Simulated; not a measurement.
**BF₂+ (triplet): trial inputs and their diagnosis**

3 inputs are run for BF₂+ (triplet) as typed; the log has to tell whether the result can be used and what must change.

The runs use an electronic-structure code, Gaussian basis; the settings change from run to run.

29 further runs of the same task are left out: 3 for a known fault of the program, 13 that didn't finish, 13 set aside as unsound or not needed.

### 1 The geometry

The geometry is a PBE0/def2-TZVP stationary point (not a proven minimum) of the parent state, kept for this charge and spin.

3 atoms, charge 1, spin multiplicity 3.

Atoms are counted from 1 here; the program's logs count them from 0.

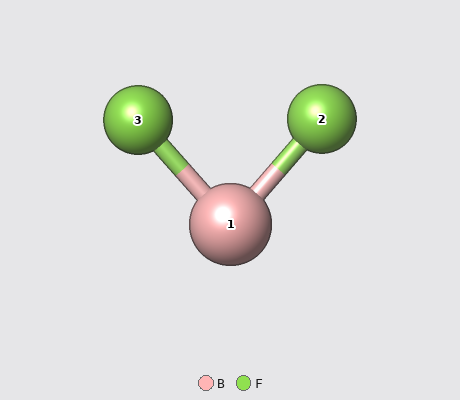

The geometry (boron pink, fluorine green); atoms are numbered from 1 in the order of the file.

### 2 Input 1

Input file in.yaml:

```yaml
crystal:
  periodic: [false, false, false]
  atoms:
    - {symbol: B, position_ang: [0.300000, 0.544960, -0.967951]}
    - {symbol: F, position_ang: [0.000000, 0.244960, -0.967951]}
    - {symbol: F, position_ang: [0.000000, 0.244960, 0.967951]}
basis:
  gaussian: {orbitals: cc-pVDZ, fitting: {mean_field: def2-universal-jkfit}}
total_charge: 1
magnetization: {spin_polarized: false, initial_magnetization: 2}
correlation: {method: sc_nevpt2, electrons: outside_noble_gas, active_space: {window: {electrons: 2, orbitals: 3}, states: [{multiplicity: 3, weights: [1, 0.5]}], root: 0}}
accuracy: high
scf: {lower_state_search: off}
output: {forces: true}
```

Started as:

```sh
$ dft run in.yaml --threads 1 --pin off --events-out ev --progress --plain --max-ram 2393MiB
```

Output:

```text
Functional definition: HF
  name "HF"
  cite "Fock, Z. Phys. 61, 126 (1930) doi:10.1007/BF01340294"
  parent pbe
  exchange = exact_x
  correlation = 0
these checks for a lower state are left out or cut short: stability, starts, cluster_reference, orbital_swaps, neighbouring_geometries, increment
229 factors; integrals over basis functions are off by at most 1.9e-1 eV
mean field evaluation 1: about -5820.6887 eV, gradient 6.3e1 eV
mean field evaluation 2: about -5794.7577 eV, gradient 1.0e2 eV
mean field evaluation 4: about -5825.5344 eV, gradient 2.6e1 eV
mean field evaluation 8: about -5829.2459 eV, gradient 1.3e1 eV
mean field evaluation 16: about -5829.9114 eV, gradient 4.4e-5 eV
mean field -5829.91140075 eV, -214.2452923217 hartree, gradient 2.6e-8 eV, S^2 2.000000; 0 other end points of the search recorded, 0 dependent functions left out
reference -5829.91140075 eV, -214.2452923217 hartree; 12, 10 occupied and 30, 32 virtual orbitals, 229 factors
state -5829.68013432 eV, -214.2367934372 hartree
state -5817.45009445 eV, -213.7873477619 hartree
state -5829.68013432 eV, -214.2367934372 hartree; corrected -5838.06070987 eV, -214.5447739081 hartree
state -5817.45009445 eV, -213.7873477619 hartree; corrected -5826.25724790 eV, -214.1110046812 hartree
the calculation of the forces begins
Total energy: -5838.06070987 eV, -214.5447739081 hartree
Atom 0 at     0.300000     0.544960    -0.967951 Å, force   984.427153   984.427153    -1.418216 eV/Å
Atom 1 at     0.000000     0.244960    -0.967951 Å, force  -984.207377  -984.207377    -1.174561 eV/Å
Atom 2 at     0.000000     0.244960     0.967951 Å, force    -0.219776    -0.219776     2.592777 eV/Å
Dipole moment:    -0.388968    -0.388968    -0.695412 e Å
Checks for a lower state left out: stability, starts, cluster_reference, orbital_swaps, neighbouring_geometries, increment
```

Wall time 0.45 s (1 thread of Arm Neoverse V1, shared host).

What is wrong: The run converged, which proves nothing about the input. One atom lies on top of another. The shortest distance is 0.42 Å, against 1.47 Å in the geometry of step 1. Its energy belongs to another geometry. Cure: restore its position.

### 3 Input 2

Input file in.yaml:

```yaml
crystal:
  periodic: [false, false, false]
  atoms:
    - {symbol: B, position_ang: [0.000000, -0.860948, 0.000000]}
    - {symbol: F, position_ang: [0.000000, 0.244960, -0.967951]}
    - {symbol: F, position_ang: [0.000000, 0.244960, 0.967951]}
basis:
  gaussian: {orbitals: def2-SVPD}
total_charge: 1
correlation: {method: fic_mrcisd_q, electrons: outside_noble_gas, active_space: {window: {electrons: 4, orbitals: 4}}}
accuracy: high
scf: {lower_state_search: full}
magnetization: {spin_polarized: true, initial_magnetization: 2}
```

Same command.

Output:

```text
Error: invalid value for `correlation.active_space`: it starts from restricted Hartree–Fock orbitals; set hamiltonian.xc: hf without magnetization.spin_polarized
```

Wall time 0.03 s (1 thread of Arm Neoverse V1, shared host).

**Diagnosis.** The run was refused. An active space is asked on unrestricted orbitals. To mend it, drop spin_polarized: true.

### 4 Input 3

Input file in.yaml:

```yaml
crystal:
  periodic: [false, false, false]
  atoms:
    - {symbol: B, position_ang: [0.050000, 0.244960, -0.917951]}
    - {symbol: F, position_ang: [0.000000, 0.244960, -0.967951]}
    - {symbol: F, position_ang: [0.000000, 0.244960, 0.967951]}
basis:
  gaussian: {orbitals: STO-3G}
total_charge: 1
magnetization: {spin_polarized: true, initial_magnetization: 2}
correlation: {method: ccsdt_q_b, electrons: outside_noble_gas}
accuracy: high
```

Launched as before.

Output:

```text
Functional definition: HF
  name "HF"
  cite "Fock, Z. Phys. 61, 126 (1930) doi:10.1007/BF01340294"
  parent pbe
  exchange = exact_x
  correlation = 0
250 factors; integrals over basis functions are off by at most 3.9e-8 eV
mean field evaluation 1: about 534.4516 eV, gradient 1.0e2 eV
mean field evaluation 2: about 534.0374 eV, gradient 1.0e2 eV
mean field evaluation 4: about 521.4128 eV, gradient 1.7e1 eV
mean field evaluation 8: about 516.7968 eV, gradient 7.7e-1 eV
mean field evaluation 16: about 516.6941 eV, gradient 4.4e-8 eV
mean field evaluation 32: about 516.6941 eV, gradient 6.3e-3 eV
mean field evaluation 64: about 516.7021 eV, gradient 3.6e-1 eV
mean field evaluation 96: about 518.5348 eV, gradient 6.3e0 eV
mean field evaluation 128: about 529.1975 eV, gradient 9.4e1 eV
mean field evaluation 160: about 516.8880 eV, gradient 3.3e0 eV
mean field evaluation 192: about 517.7916 eV, gradient 1.9e-3 eV
mean field evaluation 224: about 519.4417 eV, gradient 5.2e-2 eV
mean field evaluation 256: about 517.3724 eV, gradient 4.0e-1 eV
mean field evaluation 288: about 520.1092 eV, gradient 8.0e-1 eV
mean field evaluation 320: about 520.1150 eV, gradient 9.4e-2 eV
mean field evaluation 352: about 520.0892 eV, gradient 4.7e-1 eV
mean field evaluation 384: about 522.2786 eV, gradient 1.6e0 eV
mean field evaluation 416: about 523.0060 eV, gradient 3.5e-1 eV
mean field evaluation 448: about 516.9408 eV, gradient 9.5e-1 eV
mean field evaluation 480: about 517.1681 eV, gradient 3.5e-1 eV
mean field evaluation 512: about 531.3620 eV, gradient 9.6e1 eV
mean field evaluation 544: about 531.4368 eV, gradient 9.4e1 eV
mean field evaluation 576: about 518.6625 eV, gradient 7.2e0 eV
mean field evaluation 608: about 519.4410 eV, gradient 3.0e-2 eV
mean field evaluation 640: about 517.4485 eV, gradient 1.2e0 eV
mean field evaluation 672: about 524.7748 eV, gradient 1.1e1 eV
mean field 516.69407998 eV, 18.9881572114 hartree, gradient 4.4e-8 eV, S^2 2.014374; 19 other end points of the search recorded, 0 dependent functions left out
determinant 516.69407998 eV, 18.9881572114 hartree, with singles and doubles 515.75528748 eV, 18.9536572235 hartree
determinant 517.14335947 eV, 19.0046679282 hartree, with singles and doubles 516.28292424 eV, 18.9730475165 hartree
determinant 517.36750930 eV, 19.0129052826 hartree, with singles and doubles 516.61185357 eV, 18.9851354467 hartree
determinant 517.79155675 eV, 19.0284887390 hartree, with singles and doubles 517.24410347 eV, 19.0083702019 hartree
determinant 519.44090321 eV, 19.0891011033 hartree, with singles and doubles 518.81312161 eV, 19.0660305551 hartree
determinant 520.11810418 eV, 19.1139877798 hartree, with singles and doubles 519.64825120 eV, 19.0967210013 hartree
determinant 516.69407998 eV, 18.9881572114 hartree, with singles and doubles 515.74357343 eV, 18.9532267398 hartree
determinant 517.14335947 eV, 19.0046679282 hartree, with singles and doubles 516.26771175 eV, 18.9724884678 hartree
3 core orbitals not correlated: weight in the atoms' cores, before any rotation towards them, 0.834 or more for the frozen orbitals, at most 0.035 for the correlated occupied ones
reference 516.69407998 eV, 18.9881572114 hartree; 9, 7 occupied and 3, 5 virtual orbitals, 250 factors
second order -0.55744543 eV of doubles, -0.00000000 eV of singles
cycle   1  -0.68570630 eV  change   -1.3e-1 eV  update   5.9e-2
cycle   2  -0.80482978 eV  change   -1.2e-1 eV  update   3.6e-2
cycle   3  -0.90836788 eV  change   -1.0e-1 eV  update   2.9e-2
cycle   4  -0.95119570 eV  change   -4.3e-2 eV  update   1.4e-2
cycle   5  -0.97360414 eV  change   -2.2e-2 eV  update   1.0e-2
cycle   6  -0.98688008 eV  change   -1.3e-2 eV  update   5.6e-3
cycle   7  -0.99108659 eV  change   -4.2e-3 eV  update   3.7e-3
cycle   8  -0.99223173 eV  change   -1.1e-3 eV  update   2.9e-3
cycle   9  -0.99422777 eV  change   -2.0e-3 eV  update   2.4e-3
cycle  10  -0.99599460 eV  change   -1.8e-3 eV  update   1.8e-3
cycle  11  -0.99647071 eV  change   -4.8e-4 eV  update   1.5e-3
cycle  12  -0.99740213 eV  change   -9.3e-4 eV  update   1.1e-3
cycle  13  -0.99715696 eV  change    2.5e-4 eV  update   7.4e-4
cycle  14  -0.99740061 eV  change   -2.4e-4 eV  update   5.0e-4
cycle  15  -0.99750587 eV  change   -1.1e-4 eV  update   4.0e-4
cycle  16  -0.99781443 eV  change   -3.1e-4 eV  update   2.6e-4
cycle  17  -0.99797871 eV  change   -1.6e-4 eV  update   1.8e-4
cycle  18  -0.99810161 eV  change   -1.2e-4 eV  update   1.4e-4
cycle  19  -0.99812795 eV  change   -2.6e-5 eV  update   9.4e-5
cycle  20  -0.99811661 eV  change    1.1e-5 eV  update   7.6e-5
cycle  21  -0.99813290 eV  change   -1.6e-5 eV  update   6.0e-5
cycle  22  -0.99814571 eV  change   -1.3e-5 eV  update   4.9e-5
cycle  23  -0.99815475 eV  change   -9.0e-6 eV  update   4.0e-5
cycle  24  -0.99817489 eV  change   -2.0e-5 eV  update   3.1e-5
cycle  25  -0.99817994 eV  change   -5.1e-6 eV  update   2.2e-5
cycle  26  -0.99818739 eV  change   -7.5e-6 eV  update   1.7e-5
cycle  27  -0.99819013 eV  change   -2.7e-6 eV  update   1.1e-5
cycle  28  -0.99819241 eV  change   -2.3e-6 eV  update   8.1e-6
cycle  29  -0.99819130 eV  change    1.1e-6 eV  update   6.6e-6
cycle  30  -0.99819212 eV  change   -8.2e-7 eV  update   5.6e-6
cycle  31  -0.99819423 eV  change   -2.1e-6 eV  update   4.0e-6
cycle  32  -0.99819534 eV  change   -1.1e-6 eV  update   3.0e-6
cycle  33  -0.99819755 eV  change   -2.2e-6 eV  update   2.3e-6
cycle  34  -0.99819853 eV  change   -9.8e-7 eV  update   1.8e-6
cycle  35  -0.99819909 eV  change   -5.6e-7 eV  update   1.3e-6
cycle  36  -0.99819920 eV  change   -1.1e-7 eV  update   9.6e-7
cycle  37  -0.99819966 eV  change   -4.7e-7 eV  update   6.4e-7
cycle  38  -0.99820002 eV  change   -3.6e-7 eV  update   4.8e-7
cycle  39  -0.99820055 eV  change   -5.3e-7 eV  update   3.7e-7
cycle  40  -0.99820104 eV  change   -4.9e-7 eV  update   2.9e-7
cycle  41  -0.99820113 eV  change   -9.0e-8 eV  update   2.2e-7
cycle  42  -0.99820112 eV  change    3.5e-9 eV  update   1.5e-7
cycle  43  -0.99820115 eV  change   -2.5e-8 eV  update   1.2e-7
cycle  44  -0.99820115 eV  change  -8.1e-10 eV  update   9.5e-8
cycle  45  -0.99820121 eV  change   -5.8e-8 eV  update   7.2e-8
cycle  46  -0.99820120 eV  change    3.5e-9 eV  update   5.9e-8
cycle  47  -0.99820118 eV  change    2.5e-8 eV  update   4.3e-8
cycle  48  -0.99820119 eV  change   -6.5e-9 eV  update   3.5e-8
cycle  49  -0.99820115 eV  change    3.7e-8 eV  update   7.1e-8
cycle  50  -0.99820112 eV  change    2.8e-8 eV  update   4.4e-8
cycle  51  -0.99820112 eV  change   -4.3e-9 eV  update   2.3e-8
cycle  52  -0.99820114 eV  change   -1.6e-8 eV  update   1.7e-8
cycle  53  -0.99820115 eV  change   -1.4e-8 eV  update   9.5e-9
cycle  54  -0.99820116 eV  change   -7.9e-9 eV  update   6.5e-9
cycle  55  -0.99820117 eV  change   -1.2e-8 eV  update   4.6e-9
cycle  56  -0.99820118 eV  change   -2.6e-9 eV  update   3.4e-9
cycle  57  -0.99820118 eV  change  -4.7e-10 eV  update   2.9e-9
cycle  58  -0.99820118 eV  change    1.8e-9 eV  update   2.4e-9
cycle  59  -0.99820117 eV  change    2.8e-9 eV  update   1.7e-9
cycle  60  -0.99820117 eV  change    1.9e-9 eV  update   1.3e-9
cycle  61  -0.99820117 eV  change    1.5e-9 eV  update  8.2e-10
cycle  62  -0.99820117 eV  change   6.0e-10 eV  update  5.0e-10
perturbative correction -0.00037674 eV, -0.0000138449 hartree
Total energy: 515.69550207 eV, 18.9514601501 hartree
```

Run time: 6.5 s. Hardware: 1 thread of Arm Neoverse V1, shared host.

What is wrong: The run converged, which proves nothing about the input. One atom lies on top of another. The shortest distance is 0.07 Å, against 1.47 Å in the geometry of step 1. Its energy belongs to another geometry. To mend it, restore its position.

### 5 How the runs ended

| input | level | ended | cause | time |
| --- | --- | --- | --- | --- |
| 1 | NEVPT2(2,3)/cc-pVDZ | converged | one atom lies on top of another | 0.45 s |
| 2 | MRCISD+Q(4,4)/def2-SVPD | refused | an active space is asked on unrestricted orbitals | 0.03 s |
| 3 | CCSDT(Q)/B on UHF/STO-3G | converged | one atom lies on top of another | 6.5 s |

2 converged, 1 refused. The input that converges on a wrong geometry or spin is the dangerous one: no error points at it, so geometry and ⟨S²⟩ have to be checked.
